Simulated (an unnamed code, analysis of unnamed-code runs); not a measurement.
# A defect in a sheet: S_Sn in monolayer SnS, part 3 of 3

We look for the structure, spin, formation energy and gap states of neutral S_Sn in monolayer SnS. Model: a cell of 36 host atoms with 1 Sn taken out and 1 S put in.

unnamed code; plane-wave PAW DFT, PBE and HSE06; supercells relaxed in a periodic cell with vacuum, the primitive cell and the final single points with the Coulomb interaction cut along the normal.

So far, gap on the k-mesh (eV): step 4 (band edges against the vacuum level) 1.80.

## Step 6: Energies and states on the vacuum scale

Level of this step: plane-wave PAW DFT, PBE, Coulomb cut-off along the normal; single point of a defect in a monolayer on the structure relaxed with PBE (unnamed code).

Single points with the cut-off give energies without the images along the normal, and levels against the vacuum; the images in the plane remain.

The cell differs from the one that the last finished run ended in (c 17.000 → 33.000 Å).

File q0.point.pbe/input.yaml:

```yaml
crystal:
  lattice:
    - [12.96173691, 0.0, 0.0]
    - [0.0, 12.21947589, 0.0]
    - [0.0, 0.0, 33.0]
  atoms:
    - { symbol: Sn, position: [0.00380796, -0.0017791, 0.45647905] }
    - { symbol: Sn, position: [0.1570694, 0.16880071, 0.54204446] }
[... 4 atom lines left out ...]
    - { symbol: S, position: [0.29193245, 0.33741343, 0.53684888] }
[... 3 atom lines left out ...]
    - { symbol: S, position: [0.30274379, 0.6672073, 0.54136107] }
[... 6 atom lines left out ...]
    - { symbol: S, position: [0.53827778, 0.44968566, 0.53526578] }
    - { symbol: S, position: [0.64389747, 0.31725501, 0.5337798] }
    - { symbol: S, position: [0.49252906, 0.48059048, 0.4761777] }
[... 2 atom lines left out ...]
    - { symbol: S, position: [0.65423958, 0.68968517, 0.53782361] }
[... 12 atom lines left out ...]
    - { symbol: S, position: [0.80225799, 0.84392516, 0.46181175] }
  periodic: [true, true, false]
basis:
  ecutwfc: 420
  xc_grid: 2
hamiltonian:
  xc: pbe
kpoints:
  mp_grid: { grid: [1, 1, 1] }
scf:
  occupations: { method: fermi_dirac, width: 0.01 }
  max_iter: 60
output:
  forces: true
  eigenvalues: true
  eigenstates: { localisation: true }
  populations: true
  band_densities: [{ bands: [v1, v1] }, { bands: [c1, c1] }]
  write_density: true
  write_potential: true
  volumetric_format: npy
checkpoint:
  write: "../q0.point.pbe.run"
  compress: false
  write_wavefunctions: false
  write_every: 100000
```

Run with:

```bash
$ dft run input.yaml --threads 4 --pin off --max-ram 10362MiB --backend cpu --events-out ev --progress --plain --runs-dir out
```

Numbers of over 12 decimals in the logs are rounded to 6 here.

The log of the run:

```text
[...]
Crystal: 36 atoms, lattice volume = 5226.726 Å³
Basis set: ecut = 420 eV, 102157 PW (Γ), exchange–correlation on 180×180×450 points (8 copies of the dense FFT grid, shifted against one another)
Bands: 212, of which v1, the nominal top of the filled ones, is band 176 counted from 1 (175 counted from 0)
Symmetry: 1 space group operations
[...]
k-points: 1
[...]
SCF iter   1: F=—  HF=-119564.042754 eV  |F-HF|=—  |Δ(HF+E_count)|=         —  Δρ=1.04e-3  dr2=1.25e-1  ethr=1.77e-3  ⟨swp⟩=11.0  Hψ=1070  notcnv=0  defer=23
[...]
SCF iter  10: F=-119564.020751 eV  HF=-119564.020751 eV  |F-HF|=1.04e-7  |Δ(HF+E_count)|=   5.76e-8  Δρ=1.27e-6  dr2=8.07e-8  ethr=2.84e-11  ⟨swp⟩=31.0  Hψ=2666  notcnv=0
SCF 1 converged in 10 iterations: F = -119564.020751 eV  dr2 = 8.07e-8
[...]
SCF converged after 10 iterations
Free energy (F): -119564.020751 eV
[...]
Internal energy: -119564.020751 eV  (E = F + TS)
E sigma→0 (E₀):  -119564.020751 eV
Fermi energy:    -3.916681 eV
[...]
--- Forces (eV/Å), atoms counted from 1 ---
  atom   1  Sn     0.00251838     0.00184382     0.00572188
  atom   2  Sn    -0.00721810     0.00193784     0.00257911
  [... 4 atoms left out ...]
  atom   7  S      0.00062949    -0.00317463    -0.00109764
  [... 3 atoms left out ...]
  atom  11  S      0.00043178     0.00008706    -0.00426485
  [... 5 atoms left out ...]
  atom  17  Sn    -0.00267674     0.00632940    -0.00515734
  atom  18  S     -0.00305872     0.00499829    -0.00741221
  atom  19  S      0.00274284     0.00227512     0.00076750
  atom  20  S      0.00679229    -0.00549677     0.00581603
  atom  21  Sn     0.00073240    -0.00194559    -0.00461787
  atom  22  Sn     0.00700224    -0.00227851     0.00267394
  atom  23  S     -0.00674536    -0.00387586    -0.00166700
  [... 9 atoms left out ...]
  atom  33  Sn     0.00887720     0.00561089     0.00267390
  [... 3 atoms left out ...]
  max |Σ_I F_I| component: 1.28e-4 eV/Å
--- Band table (eV) ---
[...]
° read free of the cell's end (the report's vacuum.weakly_bound_levels)
--- Löwdin populations: 36 sites ---
  site symbol       q [e]
     0     Sn     13.5125
     1     Sn     13.5302
  [... 4 atoms left out ...]
     6      S      6.3917
  [... 3 atoms left out ...]
    10      S      6.4058
  [... 5 atoms left out ...]
    16     Sn     13.5516
    17      S      5.8924
    18      S      6.1498
    19      S      6.1777
    20     Sn     13.5129
    21     Sn     13.5142
    22      S      6.4066
  [... 9 atoms left out ...]
    32     Sn     13.5275
  [... 3 atoms left out ...]
  spilling = 0.004079 (of n_electrons = 352.000000)
--- Band densities, each state counted as filled ---
  window                                       electrons  max residual (eV)  cut levels
  bands: [v1, v1]                               2.000000             2.7e-9           0
  bands: [c1, c1]                               2.000000             1.8e-4           0
```

It took 51 s on 4 threads of Arm Neoverse V1, shared host; peak memory 3.9 GiB.

With the cut-off the largest force on the relaxed structure is 0.011 eV/Å, so the structure stays at rest.

States next to the filling edge at the first k-point, on the run's own zero (eigenstates.tsv). The participation number counts the atoms that a state is spread over, of 36; bands count from 0.

| spin | band | energy (eV) | occupation | participation | largest share on | share |
| --- | --- | --- | --- | --- | --- | --- |
| both | 170 | -5.116 | 2.00 | 24.0 | S16 | 0.07 |
| both | 171 | -5.072 | 2.00 | 25.6 | S4 | 0.08 |
| both | 172 | -5.041 | 2.00 | 23.0 | Sn26 | 0.09 |
| both | 173 | -4.895 | 2.00 | 19.1 | S23 | 0.12 |
| both | 174 | -4.780 | 2.00 | 22.9 | S27 | 0.10 |
| both | 175 | -4.568 | 2.00 | 17.1 | S18 | 0.15 |
| both | 176 | -3.266 | 0.00 | 11.5 | S18 | 0.16 |
| both | 177 | -3.021 | 0.00 | 19.7 | Sn29 | 0.15 |
| both | 178 | -2.946 | 0.00 | 29.4 | Sn29 | 0.07 |
| both | 179 | -2.779 | 0.00 | 28.1 | Sn33 | 0.07 |
| both | 180 | -2.654 | 0.00 | 26.7 | Sn9 | 0.08 |

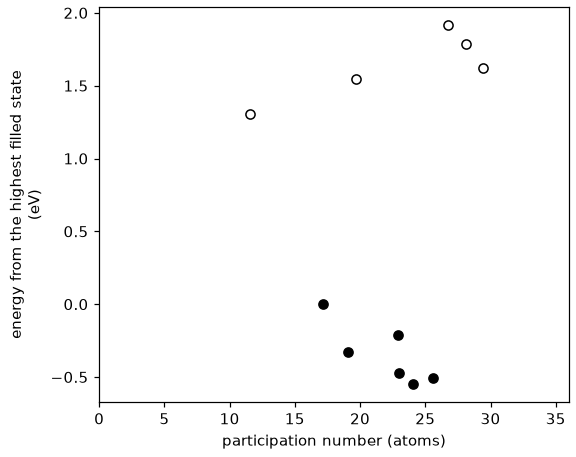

States next to the filling edge at the first k-point: energy against spread. Filled marks are occupied, open marks empty.

Under PBE at the zone centre alone, the highest filled state is spread over 17 of 36 atoms, and the lowest empty one, 1.30 eV above it, is spread over 12 of 36 atoms.

Löwdin populations of the atoms near the centre, and their excess over far atoms of the same element, which can also hold differences between inequivalent host sites (the log counts sites from 0):

| atom | distance from the centre (Å) | electrons | excess |
| --- | --- | --- | --- |
| S18 | 0.85 | 5.892 | -0.512 |
| S20 | 2.15 | 6.178 | -0.227 |
| S19 | 2.96 | 6.150 | -0.255 |
| S23 | 3.10 | 6.407 | 0.002 |
| S11 | 3.23 | 6.406 | 0.001 |
| S7 | 3.30 | 6.392 | -0.013 |
| Sn21 | 3.99 | 13.513 | -0.011 |
| Sn17 | 4.00 | 13.552 | 0.027 |

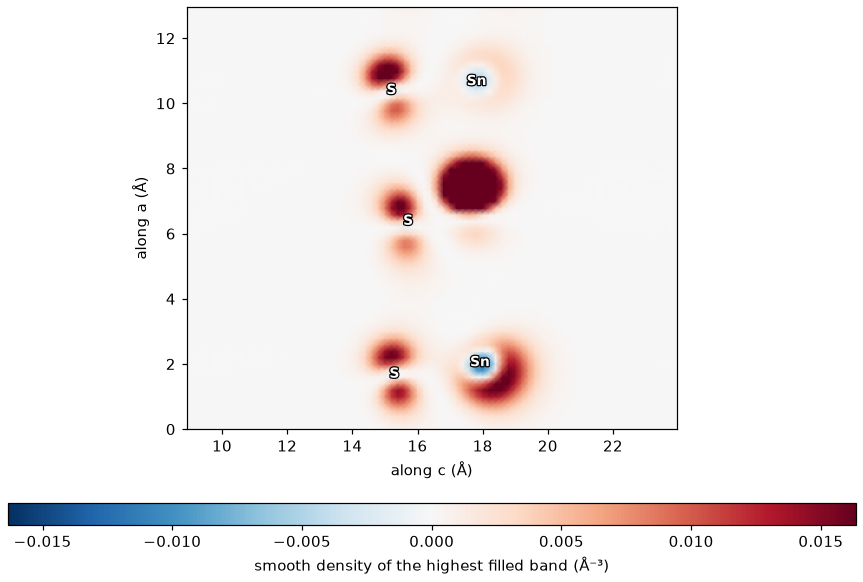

Smooth density of the highest filled band in the ca plane at fractional y = 0.500, through the centre, with atoms of Sn and S within 0.45 Å of it. The far vacuum is left out of the map.

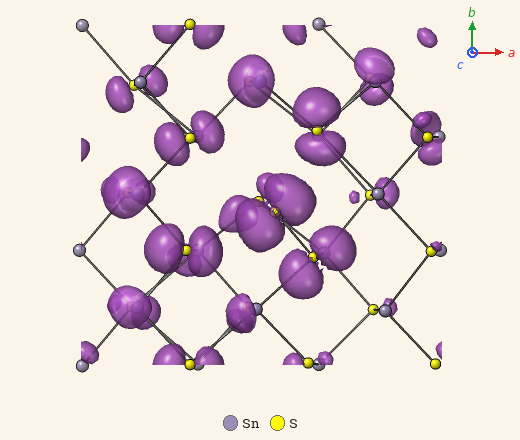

Surfaces of smooth density of the highest filled band = ±0.0083 Å⁻³, which hold about 50 % of the integral of its size. The two colours are the two signs.

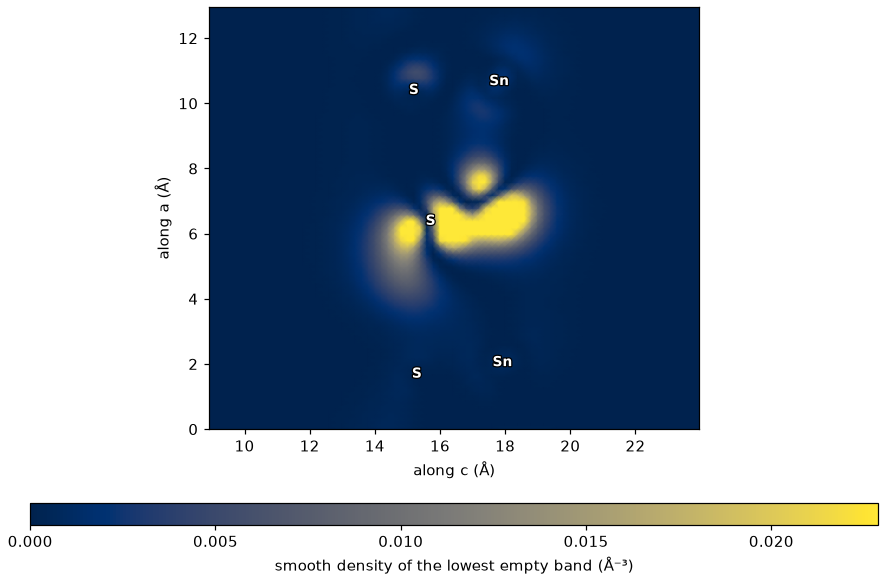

Smooth density of the lowest empty band in the ca plane at fractional y = 0.500, through the centre, with atoms of Sn and S within 0.45 Å of it. The far vacuum is left out of the map.

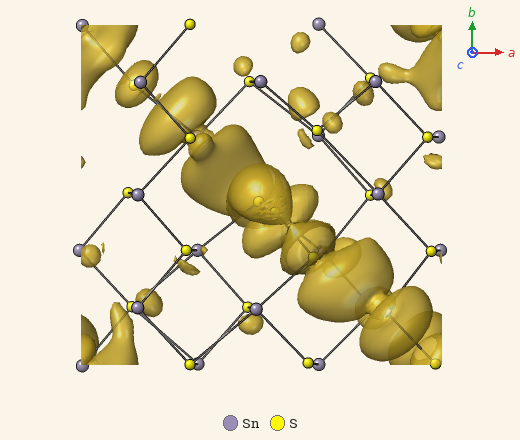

Surface of smooth density of the lowest empty band = 0.0038 Å⁻³, which holds about 70 % of the integral of its size.

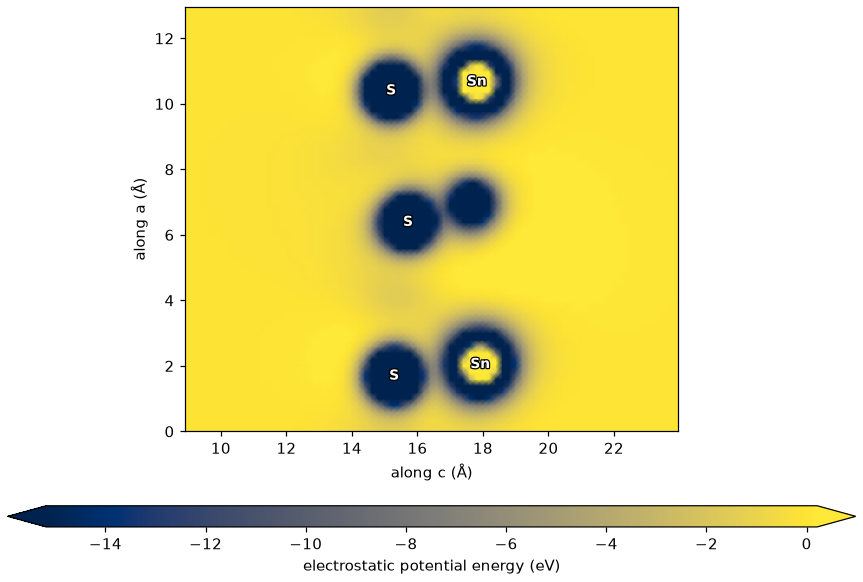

Electrostatic potential energy in the ca plane at fractional y = 0.500, through the centre, with atoms of Sn and S within 0.45 Å of it. With pseudopotentials it is smooth inside the atoms' cores, unlike the true potential. The far vacuum is left out of the map.

Formation energy from total energies, with Sn (alpha-Sn (diamond)) and S (S12 rings, Pnnm; not the stable S8 form) as references:

| total moment (μB) | formation energy (eV) |
| --- | --- |
| 0 | 1.93 |

At the limits that the elements set: 1.07 eV (S-rich) and 2.79 eV (Sn-rich); other compounds of these elements are not counted.

## Step 7: The same structures under HSE06

HSE06 on the structures relaxed with PBE shows how much of the energy belongs to the functional at a fixed structure; lattice and atoms are not at rest under it. Exact exchange opens the gap and binds carriers more tightly; the cell is sampled at its zone centre alone, to afford it.

q0.point.hse06/input.yaml, as its differences from q0.point.pbe/input.yaml of step 6:

```diff
@@ -25,3 +25,3 @@
 hamiltonian:
-  xc: pbe
+  xc: hse06
 kpoints:
@@ -34,10 +34,4 @@
   eigenvalues: true
-  eigenstates: { localisation: true }
-  populations: true
-  band_densities: [{ bands: [v1, v1] }, { bands: [c1, c1] }]
-  write_density: true
-  write_potential: true
-  volumetric_format: npy
 checkpoint:
-  write: "../q0.point.pbe.run"
+  write: "../q0.point.hse06.run"
   compress: false
```

The log of the run:

```text
[...]
Crystal: 36 atoms, lattice volume = 5226.726 Å³
Basis set: ecut = 420 eV, 102157 PW (Γ), exchange–correlation on 180×180×450 points (8 copies of the dense FFT grid, shifted against one another)
Bands: 212, of which v1, the nominal top of the filled ones, is band 176 counted from 1 (175 counted from 0)
Symmetry: 1 space group operations
[...]
k-points: 1
[...]
SCF iter   1: F=—  HF=-119563.985677 eV  |F-HF|=—  |Δ(HF+E_count)|=         —  Δρ=1.14e-3  dr2=1.44e-1  ethr=1.77e-3  ⟨swp⟩=20.0  Hψ=1031  notcnv=1
[...]
SCF iter   7: F=-119564.006537 eV  HF=-119564.006473 eV  |F-HF|=6.39e-5  |Δ(HF+E_count)|=   2.93e-4  Δρ=3.52e-5  dr2=8.02e-5  ethr=8.70e-8  ⟨swp⟩=4.0  Hψ=564  notcnv=0
SCF 1 stopped early in 7 iterations: F = -119564.006537 eV  dr2 = 8.02e-5
[...]
Internal energy: -119642.189901 eV  (E = F + TS)
E sigma→0 (E₀):  -119642.189901 eV
Fermi energy:    -3.996756 eV
[...]
--- Forces (eV/Å), atoms counted from 1 ---
  atom   1  Sn     0.06068791     0.06157878     0.21812948
  atom   2  Sn     0.08829912     0.02458213    -0.16927564
  [... 4 atoms left out ...]
  atom   7  S     -0.13952367     0.00344220    -0.27620091
  [... 3 atoms left out ...]
  atom  11  S     -0.13679505     0.03539828    -0.30657620
  [... 5 atoms left out ...]
  atom  17  Sn     0.11543025    -0.05204003     0.21500646
  atom  18  S      0.12874625    -0.23571466    -0.27288072
  atom  19  S     -0.30636135     0.25583757    -0.26477309
  atom  20  S      0.09109844    -0.15228126     0.32926808
  atom  21  Sn     0.01842923     0.11373736     0.19965968
  atom  22  Sn     0.14364483     0.00550151    -0.16612724
  atom  23  S      0.03519324     0.17911847    -0.28343611
  [... 9 atoms left out ...]
  atom  33  Sn     0.10517260     0.03453547     0.20461486
  [... 3 atoms left out ...]
  max |Σ_I F_I| component: 3.36e-4 eV/Å
--- Band table (eV) ---
[...]
the weakly bound empty levels are not read free of the cell's end (exact_exchange)
[key lines of the parts left out:]
Free energy (F): -119642.189901 eV
```

Elapsed: 8.7 min, on 4 threads; peak memory 7.9 GiB; 34 min of CPU time.

Formation energy from total energies, with Sn (alpha-Sn (diamond)) and S (S12 rings, Pnnm; not the stable S8 form) as references:

| total moment (μB) | formation energy (eV) |
| --- | --- |
| 0 | 1.69 |

At the limits that the elements set: 0.87 eV (S-rich) and 2.52 eV (Sn-rich); other compounds of these elements are not counted.

Against PBE the formation energy goes from 1.93 to 1.69 eV.

## Step 8: Outcome

- valence top of the perfect sheet below vacuum: 4.73 eV
- gap of the perfect sheet (PBE), on this mesh alone: 1.80 eV
- largest displacement, common shift taken out: 0.84 Å
- atoms nearest to the centre: S 0.85, S 2.15, S 2.96, S 3.10, S 3.23, S 3.30 Å
- formation energy, elements as references (PBE): 1.93 eV
- formation energy, elements as references (HSE06): 1.69 eV
- moment of the lowest state among those obtained: 0 μB
- levels over 0.1 eV inside the gap, on about a quarter of the atoms or fewer: 0
- further levels over 0.1 eV inside the gap, spread wider: 2

Under PBE the neutral defect costs 1.93 eV against the perfect sheet and the elements' reference phases, without spin polarisation, the only state obtained. At the first k-point no level inside the gap and clear of its edges is confined to about a quarter of the atoms or fewer. 2 more levels lie inside the gap, spread over more atoms. Across PBE and HSE06 the formation energy spans 0.24 eV on one structure. What this leaves open: the images lie 12.2 Å apart in the plane; Kohn–Sham levels are not transition levels, and excitons, strong in sheets, are left out; a free-standing sheet, no substrate.

[Logs are printed without paths, hosts, clocks, repeated set-up lines and the standing remarks that a program may print on its own settings, such as how far it seeks lower states.]

[Hosts, paths, dates, database ids (printed as entryN), source tags and the programs' standing remarks are cut or masked in the printed files.]

[Maps of the electrostatic potential energy from the unnamed code leave out the sawtooth potential of an applied field or a dipole correction, so their vacuum need not be flat.]
